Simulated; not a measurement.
# BNH₂ (triplet): one geometry, many settings at a displaced geometry (v1)

What do other methods and options give for BNH₂ (triplet) at this geometry, and how long do they take?

Method: the settings change from run to run; program: unnamed code, Gaussian basis.

22 further runs of the same task are left out: 9 that didn't finish, 13 set aside as unsound or not needed.

## 1. The system

The geometry is a PBE0/def2-TZVP stationary point (not a proven minimum) with its atoms shifted at random (size 0.040 Å).

4 atoms, charge 0, spin multiplicity 3.

Atoms are counted from 1 here; the program's logs count them from 0.

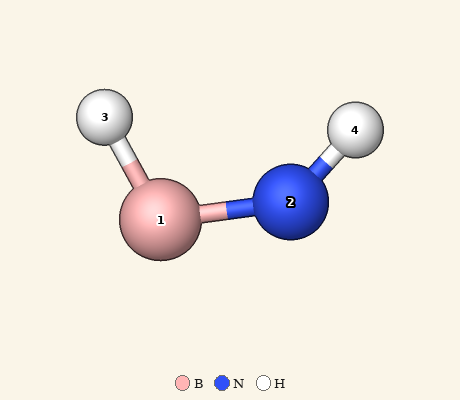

The geometry (boron pink, nitrogen blue, hydrogen white); atoms are numbered from 1 in the order of the file.

Coordinates:

```xyz
4

B     0.0008   -0.1165    0.7826
N    -0.0001   -0.0310   -0.6004
H     0.0479    1.0071    1.2856
H    -0.0549    0.6732   -1.3368
```

## 2. MP2 on UHF/cc-pVDZ

in.yaml

```yaml
crystal:
  periodic: [false, false, false]
  atoms:
    - {symbol: B, position_ang: [0.000755, -0.116464, 0.782641]}
    - {symbol: N, position_ang: [-0.000078, -0.031022, -0.600394]}
    - {symbol: H, position_ang: [0.047886, 1.007123, 1.285561]}
    - {symbol: H, position_ang: [-0.054891, 0.673150, -1.336750]}
basis:
  gaussian: {orbitals: cc-pVDZ, fitting: {mean_field: def2-universal-jkfit}}
magnetization: {spin_polarized: true, initial_magnetization: 2}
correlation: {method: mp2, electrons: valence}
scf: {lower_state_search: off}
```

Command:

```
$ dft run in.yaml --threads 1 --pin off --events-out ev --progress --plain --max-ram 2393MiB
```

The log of the run:

```text
Functional definition: HF
  name "HF"
  cite "Fock, Z. Phys. 61, 126 (1930) doi:10.1007/BF01340294"
  parent pbe
  exchange = exact_x
  correlation = 0
these checks for a lower state are left out or cut short: stability, starts, cluster_reference, orbital_swaps, neighbouring_geometries, increment
188 factors; integrals over basis functions are off by at most 3.0e-1 eV
mean field evaluation 1: about -2180.2463 eV, gradient 1.5e1 eV
mean field evaluation 2: about -2181.7154 eV, gradient 7.1e0 eV
mean field evaluation 4: about -2182.1495 eV, gradient 8.7e-1 eV
mean field evaluation 8: about -2182.1730 eV, gradient 3.8e-5 eV
mean field -2182.17296304 eV, -80.1933772617 hartree, gradient 1.3e-6 eV, S^2 2.008403; 0 other end points of the search recorded, 0 dependent functions left out
2 core orbitals not correlated: weight in the atoms' cores, before any rotation towards them, 1.000 or more for the frozen orbitals, at most 0.000 for the correlated occupied ones
reference -2182.17296304 eV, -80.1933772617 hartree; 6, 4 occupied and 30, 32 virtual orbitals, 188 factors
second order -5.36998608 eV of doubles, -0.00000000 eV of singles
Total energy: -2187.54294912 eV, -80.3907206104 hartree
Checks for a lower state left out: stability, starts, cluster_reference, orbital_swaps, neighbouring_geometries, increment
```

Run time: 0.09 s. Hardware: 1 thread of Arm Neoverse V2, shared host.

From the report: ⟨S²⟩ of the determinant 2.008 (pure triplet: 2.00).

## 3. CISDTQ/STO-3G

in.yaml

```yaml
crystal:
  periodic: [false, false, false]
  atoms:
    - {symbol: B, position_ang: [0.000755, -0.116464, 0.782641]}
    - {symbol: N, position_ang: [-0.000078, -0.031022, -0.600394]}
    - {symbol: H, position_ang: [0.047886, 1.007123, 1.285561]}
    - {symbol: H, position_ang: [-0.054891, 0.673150, -1.336750]}
basis:
  gaussian: {orbitals: STO-3G}
magnetization: {spin_polarized: false, initial_magnetization: 2}
correlation: {active_space: {ras: {orbitals: [6, 2, 4], electrons: 14, max_holes: 4, max_particles: 4}, fixed_orbitals: true}}
```

Launched as before.

The log of the run:

```text
Functional definition: HF
  name "HF"
  cite "Fock, Z. Phys. 61, 126 (1930) doi:10.1007/BF01340294"
  parent pbe
  exchange = exact_x
  correlation = 0
156 factors; integrals over basis functions are off by at most 5.8e-5 eV
mean field evaluation 1: about -2151.9013 eV, gradient 1.1e1 eV
mean field evaluation 2: about -2151.9397 eV, gradient 1.1e1 eV
mean field evaluation 4: about -2153.4248 eV, gradient 1.5e0 eV
mean field evaluation 8: about -2153.4506 eV, gradient 3.6e-2 eV
mean field evaluation 16: about -2153.0229 eV, gradient 1.6e0 eV
mean field -2153.45059872 eV, -79.1378498418 hartree, gradient 2.6e-6 eV, S^2 2.000000; 4 other end points of the search recorded, 0 dependent functions left out
reference -2153.45059872 eV, -79.1378498418 hartree; 8, 6 occupied and 4, 6 virtual orbitals, 156 factors
state -2156.00294506 eV, -79.2316468398 hartree
Total energy: -2156.00294506 eV, -79.2316468398 hartree
```

It took 0.72 s on 1 thread of Arm Neoverse V2, shared host.

From the report: 170,696 determinants.

## 4. CCSD(T) on UHF/def2-SVP

in.yaml

```yaml
crystal:
  periodic: [false, false, false]
  atoms:
    - {symbol: B, position_ang: [0.000755, -0.116464, 0.782641]}
    - {symbol: N, position_ang: [-0.000078, -0.031022, -0.600394]}
    - {symbol: H, position_ang: [0.047886, 1.007123, 1.285561]}
    - {symbol: H, position_ang: [-0.054891, 0.673150, -1.336750]}
basis:
  gaussian: {orbitals: def2-SVP}
magnetization: {spin_polarized: true, initial_magnetization: 2}
correlation: {method: ccsd_t, electrons: valence}
output: {forces: true}
```

Same command.

The log of the run, cut to the lines that bear on the results:

```text
Functional definition: HF
  name "HF"
  cite "Fock, Z. Phys. 61, 126 (1930) doi:10.1007/BF01340294"
  parent pbe
[...]
392 factors; integrals over basis functions are off by at most 9.0e-4 eV
[...]
mean field -2180.31602108 eV, -80.1251359032 hartree, gradient 1.7e-6 eV, S^2 2.007652; 6 other end points of the search recorded, 0 dependent functions left out
determinant -2180.31602108 eV, -80.1251359032 hartree, with singles and doubles -2186.46764985 eV, -80.3512040910 hartree
determinant -2179.62933249 eV, -80.0999005630 hartree, with singles and doubles -2185.62653500 eV, -80.3202936904 hartree
determinant -2176.89399330 eV, -79.9993787020 hartree, with singles and doubles -2183.14689149 eV, -80.2291684723 hartree
2 core orbitals not correlated: weight in the atoms' cores, before any rotation towards them, 1.000 or more for the frozen orbitals, at most 0.000 for the correlated occupied ones
reference -2180.31602108 eV, -80.1251359032 hartree; 6, 4 occupied and 30, 32 virtual orbitals, 392 factors
second order -5.36964468 eV of doubles, -0.00000000 eV of singles
cycle   1  -6.15226260 eV  change   -6.3e-4 eV  update   1.7e-3
[...]
cycle  15  -6.15419537 eV  change   -7.5e-8 eV  update   2.5e-7
perturbative correction -0.18280649 eV, -0.0067180148 hartree
[...]
Total energy: -2186.65302294 eV, -80.3580164265 hartree
Atom 0 at     0.000755    -0.116464     0.782641 Å, force     0.039947     0.291397     0.067680 eV/Å
Atom 1 at    -0.000078    -0.031022    -0.600394 Å, force    -0.045366    -0.152897    -0.243073 eV/Å
Atom 2 at     0.047886     1.007123     1.285561 Å, force    -0.018725    -0.133169     0.113972 eV/Å
Atom 3 at    -0.054891     0.673150    -1.336750 Å, force     0.024144    -0.005331     0.061421 eV/Å
Dipole moment:    -0.027579     0.212360    -0.354883 e Å
```

Run time: 2.5 s. Hardware: 1 thread of Arm Neoverse V2, shared host.

From the report: ⟨S²⟩ of the determinant 2.008 (pure triplet: 2.00); correlation -6.3370 eV; T1 0.026; largest double amplitude 0.07.

## 5. CISD/def2-mTZVP

in.yaml: that of step 4 with these lines changed.

```diff
@@ -8,5 +8,4 @@
 basis:
-  gaussian: {orbitals: def2-SVP}
-magnetization: {spin_polarized: true, initial_magnetization: 2}
-correlation: {method: ccsd_t, electrons: valence}
-output: {forces: true}
+  gaussian: {orbitals: def2-mTZVP}
+magnetization: {spin_polarized: false, initial_magnetization: 2}
+correlation: {active_space: {ras: {orbitals: [4, 2, 36], electrons: 10, max_holes: 2, max_particles: 2}, fixed_orbitals: true}}
```

Same command.

The log of the run:

```text
Functional definition: HF
  name "HF"
  cite "Fock, Z. Phys. 61, 126 (1930) doi:10.1007/BF01340294"
  parent pbe
  exchange = exact_x
  correlation = 0
402 factors; integrals over basis functions are off by at most 1.3e-3 eV
mean field evaluation 1: about -2180.0180 eV, gradient 2.1e1 eV
mean field evaluation 2: about -2180.0209 eV, gradient 2.1e1 eV
mean field evaluation 4: about -2182.3704 eV, gradient 3.1e0 eV
mean field evaluation 8: about -2182.4952 eV, gradient 1.3e-1 eV
mean field evaluation 16: about -2182.4149 eV, gradient 1.4e0 eV
mean field -2182.49609944 eV, -80.2052523053 hartree, gradient 1.4e-6 eV, S^2 2.000000; 4 other end points of the search recorded, 0 dependent functions left out
reference -2182.49609944 eV, -80.2052523053 hartree; 8, 6 occupied and 36, 38 virtual orbitals, 402 factors
state -2188.32632941 eV, -80.4195093049 hartree
Total energy: -2188.32632941 eV, -80.4195093049 hartree
```

Wall time 1.6 s (1 thread of Arm Neoverse V2, shared host).

From the report: 185,796 determinants.

## 6. BCCD on UHF/def2-mTZVP

in.yaml: that of step 5 with these lines changed.

```diff
@@ -9,3 +9,3 @@
   gaussian: {orbitals: def2-mTZVP}
-magnetization: {spin_polarized: false, initial_magnetization: 2}
-correlation: {active_space: {ras: {orbitals: [4, 2, 36], electrons: 10, max_holes: 2, max_particles: 2}, fixed_orbitals: true}}
+magnetization: {spin_polarized: true, initial_magnetization: 2}
+correlation: {method: bccd, electrons: outside_noble_gas, diis_vectors: 4}
```

Launched as before.

The log of the run, cut to the lines that bear on the results:

```text
Functional definition: HF
  name "HF"
  cite "Fock, Z. Phys. 61, 126 (1930) doi:10.1007/BF01340294"
  parent pbe
[...]
402 factors; integrals over basis functions are off by at most 1.3e-3 eV
[...]
mean field -2182.60914938 eV, -80.2094068143 hartree, gradient 2.8e-6 eV, S^2 2.008405; 6 other end points of the search recorded, 0 dependent functions left out
determinant -2182.60914938 eV, -80.2094068143 hartree, with singles and doubles -2188.67657401 eV, -80.4323805567 hartree
determinant -2181.96790266 eV, -80.1858414320 hartree, with singles and doubles -2187.89256706 eV, -80.4035688325 hartree
determinant -2179.21254538 eV, -80.0845839193 hartree, with singles and doubles -2185.42299022 eV, -80.3128135575 hartree
2 core orbitals not correlated: weight in the atoms' cores, before any rotation towards them, 1.000 or more for the frozen orbitals, at most 0.000 for the correlated occupied ones
reference -2182.60914938 eV, -80.2094068143 hartree; 6, 4 occupied and 36, 38 virtual orbitals, 402 factors
second order -5.35860664 eV of doubles, -0.00000000 eV of singles
cycle   1  -6.04344285 eV  change   -1.2e-1 eV  update   2.0e-2
[...]
cycle  15  -6.05882786 eV  change    7.4e-6 eV  update   1.1e-5
Total energy: -2188.66797724 eV, -80.4320646311 hartree
```

It took 1.6 s on 1 thread of Arm Neoverse V2, shared host.

From the report: ⟨S²⟩ of the determinant 2.008 (pure triplet: 2.00); correlation -6.0588 eV; largest double amplitude 0.05.

## 7. CCSDT(Q) on ROHF/STO-3G

in.yaml: that of step 6 with these lines changed.

```diff
@@ -8,4 +8,7 @@
 basis:
-  gaussian: {orbitals: def2-mTZVP}
-magnetization: {spin_polarized: true, initial_magnetization: 2}
-correlation: {method: bccd, electrons: outside_noble_gas, diis_vectors: 4}
+  gaussian: {orbitals: STO-3G}
+magnetization: {spin_polarized: false, initial_magnetization: 2}
+correlation: {method: ccsdt_q, electrons: all}
+accuracy: high
+scf: {lower_state_search: full}
+output: {forces: true}
```

Launched as before.

The log of the run, cut to the lines that bear on the results:

```text
Functional definition: HF
  name "HF"
  cite "Fock, Z. Phys. 61, 126 (1930) doi:10.1007/BF01340294"
  parent pbe
[...]
188 factors; integrals over basis functions are off by at most 1.5e-8 eV
[...]
mean field -2153.45066265 eV, -79.1378521911 hartree, gradient 8.8e-9 eV, S^2 2.000000; 10 other end points of the search recorded, 0 dependent functions left out
[...]
determinant -2153.45066265 eV, -79.1378521911 hartree, with singles and doubles -2155.89197026 eV, -79.2275685909 hartree
determinant -2152.54618056 eV, -79.1046130874 hartree, with singles and doubles -2154.65190950 eV, -79.1819971985 hartree
reference -2153.45066265 eV, -79.1378521911 hartree; 8, 6 occupied and 4, 6 virtual orbitals, 188 factors
second order -1.69347695 eV of doubles, -0.01401210 eV of singles
cycle   1  -2.05321894 eV  change   -3.5e-1 eV  update   7.8e-2
[...]
cycle  36  -2.56154460 eV  change  -7.8e-11 eV  update   1.6e-9
perturbative correction 0.00368361 eV, 0.0001353703 hartree
[...]
Total energy: -2156.00852364 eV, -79.2318518488 hartree
Atom 0 at     0.000755    -0.116464     0.782641 Å, force     0.099251     1.012211     0.247181 eV/Å
Atom 1 at    -0.000078    -0.031022    -0.600394 Å, force     0.037001    -1.956105     1.352303 eV/Å
Atom 2 at     0.047886     1.007123     1.285561 Å, force    -0.063937    -0.728602    -0.174590 eV/Å
Atom 3 at    -0.054891     0.673150    -1.336750 Å, force    -0.072315     1.672496    -1.424895 eV/Å
Dipole moment:    -0.025118     0.092507    -0.313232 e Å
```

Wall time 12 s (1 thread of Arm Neoverse V2, shared host); peak memory 0.37 GiB.

From the report: correlation -2.5579 eV; T1 0.027; largest double amplitude 0.13.

## 8. All runs side by side

Where basis and cores are those of an earlier UCCSDT(Q)/cc-pVDZ run (-2188.5839 eV), and the state is the same kind, the miss against it is given.

| level | correlated | functions | energy (eV) | from UCCSDT(Q) (meV) | time |
| --- | --- | --- | --- | --- | --- |
| MP2 on UHF/cc-pVDZ | valence | 38 | -2187.5429 | 1041.0 | 0.09 s |
| CISDTQ/STO-3G | all | 12 | -2156.0029 |  | 0.72 s |
| CCSD(T) on UHF/def2-SVP | valence | 38 | -2186.6530 |  | 2.5 s |
| CISD/def2-mTZVP | outside noble gas | 44 | -2188.3263 |  | 1.6 s |
| BCCD on UHF/def2-mTZVP | outside noble gas | 44 | -2188.6680 |  | 1.6 s |
| CCSDT(Q) on ROHF/STO-3G | all | 12 | -2156.0085 |  | 12 s |

## 9. Summary of results

```
quantity                          value
    runs                              6
quickest     MP2 on UHF/cc-pVDZ, 0.09 s
 slowest  CCSDT(Q) on ROHF/STO-3G, 12 s
```

In words: Total energies in different bases, with other cores or another treatment of relativity can't be set against each other. CCSDT(Q) on ROHF/STO-3G took 134 times as long as MP2 on UHF/cc-pVDZ; the jobs differ in more than the method.
